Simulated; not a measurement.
# TiO₂: infrared and Raman lines

Rutile (TiO₂, space group P4₂/mnm, No. 136); a = 4.548 Å and c = 2.917 Å. Zone-centre modes computed with LDA by linear response (a plane-wave cutoff of 420 eV and 6 × 6 × 8 k-points), at the computed lattice constants. Each line is drawn with a width of 6 cm⁻¹, chosen for the plot; the lines are those of transverse modes, and the longitudinal ones of polar modes lie higher.

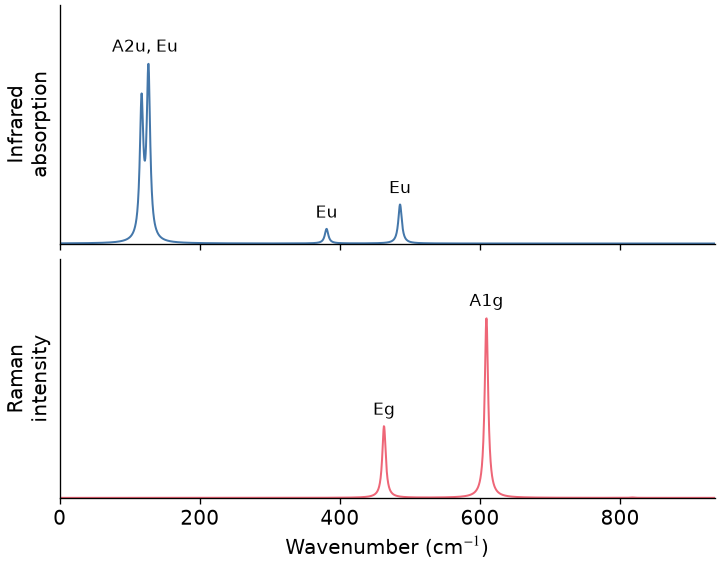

Of the 18 modes at the zone centre three are acoustic. The other 15 lie at 11 frequencies. In the infrared spectrum the Eu mode at 126.7 cm⁻¹ is the strongest. In the Raman spectrum the A1g mode at 609.2 cm⁻¹ stands out. The crystal has a centre of inversion, so no mode shows in both spectra. The modes at 94, 137, 390 and 420 cm⁻¹ have next to no strength in either spectrum.

The lowest polar modes of TiO₂ at the zone centre depend strongly on volume, functional and k-points, so their values here are no measure of the real ones.

Cost of the run (DFPT phonons and Raman tensors, LDA, TiO2, 6 atoms, k-mesh 6×6×8, cutoff 420 eV): 15 min of wall time on 4 threads of Arm Neoverse N1, shared host.
